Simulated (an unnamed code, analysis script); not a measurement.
# TaRu: fixed-moment calculation

TaRu in the cubic space group Pm3̄m, a = 3.187 Å. The total spin moment was held at a series of values (the cell holds 2 atoms), computed with PBE in the unnamed code (a plane-wave cutoff of 420 eV and 10 × 10 × 10 k-points). The second plot shows the slope dE/dM, which is the magnetic field needed to hold each moment (1 meV/μB is 17.3 T). Energies count from the state without a moment.

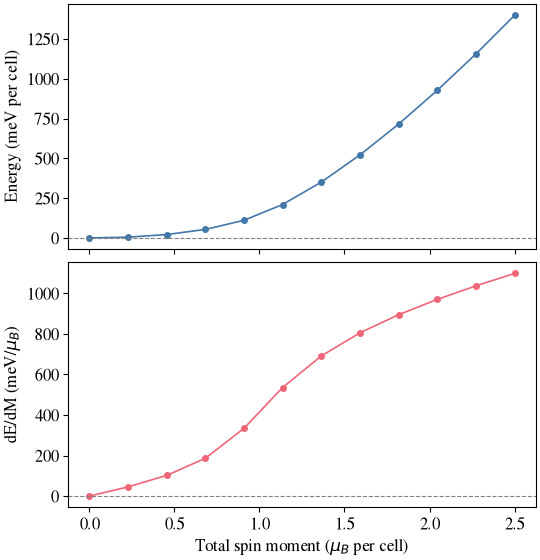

Any uniform moment costs energy: at this level the crystal isn't a ferromagnet. A moment of 0.23 μB per cell costs 5.1 meV and takes a field of about 780 T to hold. Only uniform moments are compared here; antiferromagnetic orders would need separate runs.

Wall times in the study that this comes from, which may hold more runs than are used here (unnamed code, SCF, TaRu, 2 atoms, k-mesh 10×10×10, cutoff 420 eV), all on 1 thread of Intel Xeon Platinum 8375C at 2.90GHz (Ice Lake), shared host:

| level | runs | wall time |
| --- | --- | --- |
| PBE, spin-polarised | 17 | 4.1 to 4.9 s each |
| PBE | 1 | 1.6 s |
